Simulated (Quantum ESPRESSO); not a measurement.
# Bands by layer and vacuum level of bilayer MgCl2

Wanted: the bands by layer, the work function or ionisation potential, and valence spectra of bilayer MgCl2.

Program: Quantum ESPRESSO 7.5. Level of theory: DFT, PBEsol, plane waves, ultrasoft GBRV pseudopotentials, scalar-relativistic. Results are calculated unless marked as measured.

### 1. The starting structure

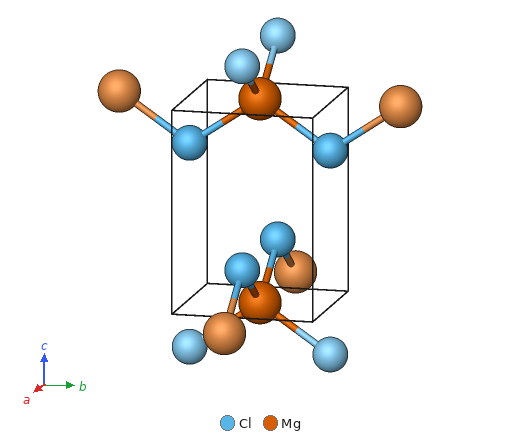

The starting structure, seen slightly off an axis (chlorine blue, magnesium orange). Some periodic images of atoms are drawn too.

### 2. The crystal that the slab is cut from

The crystal itself, as given and without relaxation, is the reference for what the surface changes.

Input file scf.in:

```
&control
  calculation = 'scf'
  prefix = 'pes'
  outdir = './tmp'
  pseudo_dir = './pp'
  tprnfor = .true.
  tstress = .true.
/
&system
  ibrav = 0
  nat = 3
  ntyp = 2
  ecutwfc = 40.0
  ecutrho = 200.0
  occupations = 'smearing'
  nbnd = 16
  smearing = 'fd'
  degauss = 0.00147
/
&electrons
  conv_thr = 1.8e-08
  mixing_beta = 0.5
  electron_maxstep = 120
/
ATOMIC_SPECIES
Cl 35.4500 cl_pbesol_v1.4.uspp.F.UPF
Mg 24.3050 mg_pbesol_v1.4.uspp.F.UPF
CELL_PARAMETERS angstrom
 3.933483000 0.000000000 0.000000000
 0.000000000 3.933483000 0.000000000
 0.000000000 0.000000000 5.664335000
ATOMIC_POSITIONS crystal
Cl 0.500000000 0.000000000 0.765026000
Cl 0.000000000 0.500000000 0.234974000
Mg 0.500000000 0.500000000 0.000000000
K_POINTS automatic
6 6 4 0 0 0
```

Run with:

```sh
> OMP_NUM_THREADS=1 mpirun -n 4 pw.x -nk 4 -in scf.in > scf.out
```

The program printed:

```text
Program PWSCF v.7.5 starts

     This program is part of the open-source Quantum ESPRESSO suite
     for quantum simulation of materials; please cite
         "P. Giannozzi et al., J. Phys.:Condens. Matter 21 395502 (2009);
         "P. Giannozzi et al., J. Phys.:Condens. Matter 29 465901 (2017);
         "P. Giannozzi et al., J. Chem. Phys. 152 154105 (2020);
          URL
     in publications or presentations arising from this work. More details at

     Parallel version (MPI & OpenMP), running on       4 processor cores
     Number of MPI processes:                 4
     Threads/MPI process:                     1

     MPI processes distributed on     1 nodes
     164753 MiB available memory on the printing compute node when the environment starts

     Current dimensions of program PWSCF are:
     Max number of different atomic species (ntypx) = 10
     Max number of k-points (npk) =  40000
     Max angular momentum in pseudopotentials (lmaxx) =  4
     Message from routine setup:
     using ibrav=0 with symmetry is DISCOURAGED, use correct ibrav instead

     K-points division:     npool     =       4
     Subspace diagonalization in iterative solution of the eigenvalue problem:
     a serial algorithm will be used

     G-vector sticks info
     --------------------
     sticks:   dense  smooth     PW     G-vecs:    dense   smooth      PW
     Sum         877     697    221                28245    20123    3435

     Using Slab Decomposition

     bravais-lattice index     =            0
     lattice parameter (alat)  =       7.4332  a.u.
     unit-cell volume          =     591.4256 (a.u.)^3
     number of atoms/cell      =            3
     number of atomic types    =            2
     number of electrons       =        24.00
     number of Kohn-Sham states=           16
     kinetic-energy cutoff     =      40.0000  Ry
     charge density cutoff     =     200.0000  Ry
     scf convergence threshold =      1.8E-08
     mixing beta               =       0.5000
     number of iterations used =            8  plain     mixing
     Exchange-correlation= SLA  PW   PSX  PSC
                           (   1   4  10   8   0   0   0)

     celldm(1)=   7.433206  celldm(2)=   0.000000  celldm(3)=   0.000000
     celldm(4)=   0.000000  celldm(5)=   0.000000  celldm(6)=   0.000000

     crystal axes: (cart. coord. in units of alat)
               a(1) = (   1.000000   0.000000   0.000000 )
               a(2) = (   0.000000   1.000000   0.000000 )
               a(3) = (   0.000000   0.000000   1.440030 )

     reciprocal axes: (cart. coord. in units 2 pi/alat)
               b(1) = (  1.000000  0.000000  0.000000 )
               b(2) = (  0.000000  1.000000  0.000000 )
               b(3) = (  0.000000  0.000000  0.694430 )

     PseudoPot. # 1 for Cl read from file:
     ./pp/cl_pbesol_v1.4.uspp.F.UPF
     Pseudo is Ultrasoft + core correction, Zval =  7.0
     Generated by new atomic code, or converted to UPF format
     Using radial grid of  909 points,  6 beta functions with:
                l(1) =   0
                l(2) =   0
                l(3) =   1
                l(4) =   1
                l(5) =   2
                l(6) =   2
     Q(r) pseudized with  8 coefficients,  rinner =    1.300   1.300   1.300
                                                       1.300   1.300

     PseudoPot. # 2 for Mg read from file:
     ./pp/mg_pbesol_v1.4.uspp.F.UPF
     Pseudo is Ultrasoft, Zval = 10.0
     Generated by new atomic code, or converted to UPF format
     Using radial grid of  821 points,  7 beta functions with:
                l(1) =   0
                l(2) =   0
                l(3) =   0
                l(4) =   1
                l(5) =   1
                l(6) =   2
                l(7) =   2
     Q(r) pseudized with  8 coefficients,  rinner =    1.200   1.200   1.200
                                                       1.200   1.200

     atomic species   valence    mass     pseudopotential
     Cl                7.00    35.45000     Cl( 1.00)
     Mg               10.00    24.30500     Mg( 1.00)

      8 Sym. Ops. (no inversion) found

   Cartesian axes

     site n.     atom                  positions (alat units)
         1        Cl     tau(   1) = (   0.5000000   0.0000000   1.1016607  )
         2        Cl     tau(   2) = (   0.0000000   0.5000000   0.3383697  )
         3        Mg     tau(   3) = (   0.5000000   0.5000000   0.0000000  )

     number of k points=    30  Fermi-Dirac smearing, width (Ry)=  0.0015
                       cart. coord. in units 2pi/alat
        k(    1) = (   0.0000000   0.0000000   0.0000000), wk =   0.0138889
        k(    2) = (   0.0000000   0.0000000   0.1736074), wk =   0.0277778
        k(    3) = (   0.0000000   0.0000000  -0.3472149), wk =   0.0138889
        k(    4) = (   0.0000000   0.1666667   0.0000000), wk =   0.0555556
        k(    5) = (   0.0000000   0.1666667   0.1736074), wk =   0.1111111
        k(    6) = (   0.0000000   0.1666667  -0.3472149), wk =   0.0555556
        k(    7) = (   0.0000000   0.3333333   0.0000000), wk =   0.0555556
        k(    8) = (   0.0000000   0.3333333   0.1736074), wk =   0.1111111
        k(    9) = (   0.0000000   0.3333333  -0.3472149), wk =   0.0555556
        k(   10) = (   0.0000000  -0.5000000   0.0000000), wk =   0.0277778
        k(   11) = (   0.0000000  -0.5000000   0.1736074), wk =   0.0555556
        k(   12) = (   0.0000000  -0.5000000  -0.3472149), wk =   0.0277778
        k(   13) = (   0.1666667   0.1666667   0.0000000), wk =   0.0555556
        k(   14) = (   0.1666667   0.1666667   0.1736074), wk =   0.1111111
        k(   15) = (   0.1666667   0.1666667  -0.3472149), wk =   0.0555556
        k(   16) = (   0.1666667   0.3333333   0.0000000), wk =   0.1111111
[...]
k(   23) = (   0.3333333   0.3333333   0.1736074), wk =   0.1111111
        k(   24) = (   0.3333333   0.3333333  -0.3472149), wk =   0.0555556
        k(   25) = (   0.3333333  -0.5000000   0.0000000), wk =   0.0555556
        k(   26) = (   0.3333333  -0.5000000   0.1736074), wk =   0.1111111
        k(   27) = (   0.3333333  -0.5000000  -0.3472149), wk =   0.0555556
        k(   28) = (  -0.5000000  -0.5000000   0.0000000), wk =   0.0138889
        k(   29) = (  -0.5000000  -0.5000000   0.1736074), wk =   0.0277778
        k(   30) = (  -0.5000000  -0.5000000  -0.3472149), wk =   0.0138889

     Dense  grid:    28245 G-vectors     FFT dimensions: (  36,  36,  50)

     Smooth grid:    20123 G-vectors     FFT dimensions: (  30,  30,  45)

[...]
negative rho (up, down):  3.113E-02 0.000E+00

     total cpu time spent up to now is        1.8 secs

     total energy              =    -191.90731651 Ry
     estimated scf accuracy    <       0.00879967 Ry

     iteration #  3     ecut=    40.00 Ry     beta= 0.50
     Davidson diagonalization with overlap
     ethr =  3.67E-05,  avg # of iterations =  6.7

     negative rho (up, down):  3.068E-02 0.000E+00

     total cpu time spent up to now is        2.3 secs

     total energy              =    -191.90803787 Ry
     estimated scf accuracy    <       0.00138443 Ry

     iteration #  4     ecut=    40.00 Ry     beta= 0.50
     Davidson diagonalization with overlap
     ethr =  5.77E-06,  avg # of iterations =  2.9

     negative rho (up, down):  3.056E-02 0.000E+00

     total cpu time spent up to now is        2.7 secs

     total energy              =    -191.90815556 Ry
     estimated scf accuracy    <       0.00011079 Ry

     iteration #  5     ecut=    40.00 Ry     beta= 0.50
     Davidson diagonalization with overlap
     ethr =  4.62E-07,  avg # of iterations =  3.1

     negative rho (up, down):  3.054E-02 0.000E+00

     total cpu time spent up to now is        3.1 secs

     total energy              =    -191.90816810 Ry
     estimated scf accuracy    <       0.00000343 Ry

     iteration #  6     ecut=    40.00 Ry     beta= 0.50
     Davidson diagonalization with overlap
     ethr =  1.43E-08,  avg # of iterations =  4.0

     negative rho (up, down):  3.051E-02 0.000E+00

     total cpu time spent up to now is        3.6 secs

     total energy              =    -191.90817022 Ry
     estimated scf accuracy    <       0.00000010 Ry

     iteration #  7     ecut=    40.00 Ry     beta= 0.50
     Davidson diagonalization with overlap
     ethr =  4.37E-10,  avg # of iterations =  2.5

     negative rho (up, down):  3.050E-02 0.000E+00

     total cpu time spent up to now is        4.0 secs

     End of self-consistent calculation

          k = 0.0000 0.0000 0.0000 (  2517 PWs)   bands (ev):

   -73.4582 -40.4350 -40.4122 -40.4122 -13.3691 -12.9053  -2.3795  -1.6477
    -1.6477  -0.6491  -0.3907  -0.3907   4.4265   5.9532   8.1644  10.2732

          k = 0.0000 0.0000 0.1736 (  2570 PWs)   bands (ev):

   -73.4582 -40.4350 -40.4122 -40.4122 -13.3274 -12.9516  -2.2295  -1.6221
    -1.6221  -0.9621  -0.4286  -0.4286   4.9487   6.1109   8.3997  10.4161

          k = 0.0000 0.0000-0.3472 (  2558 PWs)   bands (ev):

   -73.4582 -40.4350 -40.4122 -40.4122 -13.2717 -13.0120  -1.9747  -1.5950
    -1.5950  -1.3617  -0.4680  -0.4680   5.6514   6.1534   8.8508   9.7465

          k = 0.0000 0.1667 0.0000 (  2529 PWs)   bands (ev):

   -73.4582 -40.4350 -40.4127 -40.4122 -13.3120 -12.9062  -2.3472  -1.9346
    -1.6056  -0.8043  -0.6071  -0.3794   4.9891   6.4005   8.4658   9.9006

          k = 0.0000 0.1667 0.1736 (  2541 PWs)   bands (ev):

   -73.4582 -40.4350 -40.4127 -40.4122 -13.2750 -12.9460  -2.3487  -1.8444
    -1.5850  -1.0568  -0.5287  -0.4082   5.3812   6.5646   8.6047   9.7139

          k = 0.0000 0.1667-0.3472 (  2546 PWs)   bands (ev):

   -73.4582 -40.4350 -40.4127 -40.4122 -13.2256 -12.9982  -2.3180  -1.8135
    -1.5635  -1.1818  -0.5482  -0.4379   5.9288   6.6350   8.7861   9.5327

          k = 0.0000 0.3333 0.0000 (  2525 PWs)   bands (ev):

   -73.4582 -40.4348 -40.4137 -40.4122 -13.1731 -12.9304  -2.7269  -1.8972
    -1.5170  -1.2599  -0.8578  -0.3593   6.0566   7.4342   8.4264   9.7053

          k = 0.0000 0.3333 0.1736 (  2530 PWs)   bands (ev):

   -73.4582 -40.4348 -40.4137 -40.4122 -13.1502 -12.9521  -2.8465  -1.9509
    -1.5080  -1.2247  -0.6712  -0.3678   6.0754   7.6041   8.3255   9.7631

          k = 0.0000 0.3333-0.3472 (  2528 PWs)   bands (ev):

[...]
k = 0.0000-0.5000 0.0000 (  2546 PWs)   bands (ev):

[...]
k = 0.0000-0.5000 0.1736 (  2498 PWs)   bands (ev):

[...]
k = 0.0000-0.5000-0.3472 (  2484 PWs)   bands (ev):

[...]
k = 0.1667 0.1667 0.0000 (  2531 PWs)   bands (ev):

[...]
k = 0.1667 0.1667 0.1736 (  2525 PWs)   bands (ev):

[...]
k = 0.1667 0.1667-0.3472 (  2554 PWs)   bands (ev):

[...]
k = 0.1667 0.3333 0.0000 (  2525 PWs)   bands (ev):

[...]
k = 0.1667 0.3333 0.1736 (  2527 PWs)   bands (ev):

[...]
k = 0.1667 0.3333-0.3472 (  2536 PWs)   bands (ev):

[...]
k = 0.1667-0.5000 0.0000 (  2528 PWs)   bands (ev):

[...]
k = 0.1667-0.5000 0.1736 (  2512 PWs)   bands (ev):

[...]
k = 0.1667-0.5000-0.3472 (  2512 PWs)   bands (ev):

[...]
k = 0.3333 0.3333 0.0000 (  2536 PWs)   bands (ev):

[...]
k = 0.3333 0.3333 0.1736 (  2525 PWs)   bands (ev):

[...]
k = 0.3333 0.3333-0.3472 (  2516 PWs)   bands (ev):

[...]
k = 0.3333-0.5000 0.0000 (  2512 PWs)   bands (ev):

[...]
k = 0.3333-0.5000 0.1736 (  2510 PWs)   bands (ev):

[...]
k = 0.3333-0.5000-0.3472 (  2520 PWs)   bands (ev):

   -73.4581 -40.4346 -40.4141 -40.4136 -12.9414 -12.9266  -3.0301  -2.2169
    -1.7724  -1.2225  -1.1197  -0.7609   7.3680   7.4235   8.0433   9.3450

          k =-0.5000-0.5000 0.0000 (  2492 PWs)   bands (ev):

   -73.4581 -40.4345 -40.4141 -40.4141 -12.9066 -12.9066  -3.2730  -1.9872
    -1.7463  -1.2508  -1.2508  -0.6356   6.2250   6.2250   7.5031   8.7522

          k =-0.5000-0.5000 0.1736 (  2544 PWs)   bands (ev):

   -73.4581 -40.4345 -40.4141 -40.4141 -12.9057 -12.9057  -3.1852  -2.1176
    -1.6467  -1.2965  -1.2965  -0.7770   6.6133   6.6133   7.8581   9.1265

          k =-0.5000-0.5000-0.3472 (  2496 PWs)   bands (ev):

   -73.4581 -40.4345 -40.4141 -40.4141 -12.9047 -12.9047  -3.0716  -2.2728
    -1.5016  -1.3407  -1.3407  -0.9629   7.1034   7.1034   8.3648   9.6992

     the Fermi energy is     2.7154 ev

!    total energy              =    -191.90817026 Ry
     estimated scf accuracy    <          7.1E-09 Ry
     smearing contrib. (-TS)   =       0.00000000 Ry
     internal energy E=F+TS    =    -191.90817026 Ry

     The total energy is F=E-TS. E is the sum of the following terms:
     one-electron contribution =    -150.30152991 Ry
     hartree contribution      =      76.98303088 Ry
     xc contribution           =     -35.36555371 Ry
     ewald contribution        =     -83.22411752 Ry

     convergence has been achieved in   7 iterations

     negative rho (up, down):  3.050E-02 0.000E+00

     Forces acting on atoms (cartesian axes, Ry/au):

     atom    1 type  1   force =     0.00000000    0.00000000    0.00445351
     atom    2 type  1   force =     0.00000000    0.00000000   -0.00445351
     atom    3 type  2   force =     0.00000000    0.00000000    0.00000000

     Total force =     0.006298     Total SCF correction =     0.000085

     Computing stress (Cartesian axis) and pressure

     negative rho (up, down):  3.050E-02 0.000E+00
          total   stress  (Ry/bohr**3)                   (kbar)     P=       -9.59
  -0.00007614   0.00000000   0.00000000          -11.20        0.00        0.00
   0.00000000  -0.00007614   0.00000000            0.00      -11.20        0.00
   0.00000000   0.00000000  -0.00004335            0.00        0.00       -6.38

     XML data file, charge density, pseudopotentials, collected wavefunctions

     Called by init_run:

     Called by electrons:

     Called by c_bands:

     Called by *egterg:

     Called by h_psi:
                                        0.00s GPU  (     315 calls)

     General routines

     Parallel routines

=------------------------------------------------------------------------------=
   JOB DONE.
=------------------------------------------------------------------------------=
```

It took 5.1 s on 4 MPI ranks of Arm Neoverse V2, shared host; 20 s of CPU time.

This step gave:

```
free energy       : -2611.0437 eV
Fermi energy      : 2.715 eV
pressure          : -0.959 GPa
gap on the k-mesh : 4.772 eV
```

At this level the gap is 4.77 eV on the k-mesh of the self-consistent run, which can miss the band edges.

(Part 1 of 5 ends here.)

[Logs are printed without paths, hosts, clocks, repeated set-up lines and the standing remarks that a program may print on its own settings, such as how far it seeks lower states.]

[Hosts, paths, dates, database ids (printed as entryN), source tags and the programs' standing remarks are cut or masked in the printed files.]

[Maps of the electrostatic potential energy from the unnamed code leave out the sawtooth potential of an applied field or a dipole correction, so their vacuum need not be flat; work functions include it.]
